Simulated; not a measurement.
# SrWO₄: band edges and thermopower

Scheelite (SrWO₄) (space group I4₁/a, No. 88), with a = 5.391 Å and c = 11.893 Å. The bands were computed in the unnamed code with r²SCAN and spin–orbit coupling on 8 × 8 × 8 k-points. The curves assume rigid bands and one relaxation time τ for all carriers. The cell is the measured one.

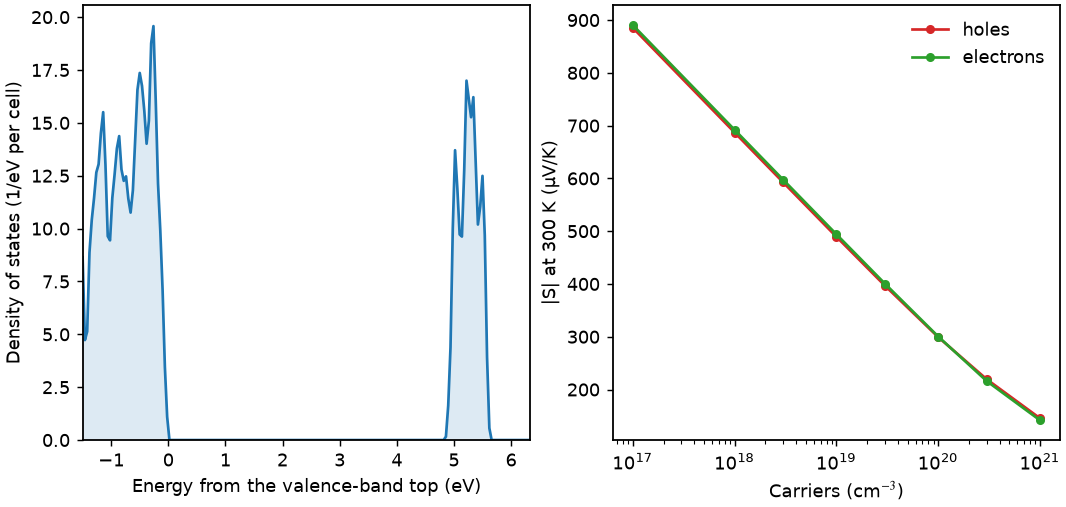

The computed gap is 4.87 eV; gaps from r²SCAN are as a rule too small. Within 0.3 eV of the edges of the gap the cell has 3.2 states below and 2.6 above, both spins counted. The two edges are alike, and so is |S|: 299 µV/K for holes and 300 µV/K for electrons at 10²⁰ cm⁻³. A crystal with so wide a gap can hardly be doped like this; the curves show what its bands alone would give.

Wall times in the study that this comes from, which may hold more runs than are used here (unnamed code, r2SCAN, spin-orbit, SrWO4, 12 atoms, k-mesh 6×6×6, cutoff 500 eV), all on 4 threads of Intel Xeon at 2.50GHz (Skylake/Cascade Lake), shared host:

| run | dense mesh | wall time |
| --- | --- | --- |
| SCF | – | 3.8 min |
| SCF, dense-mesh levels and bands, from a saved state | 8×8×8 | 12 min |
| SCF and states at listed k-points, from a saved state | – | 11 min |

Each time is that of one step. Some steps read the files of earlier runs, which need not all be listed here.
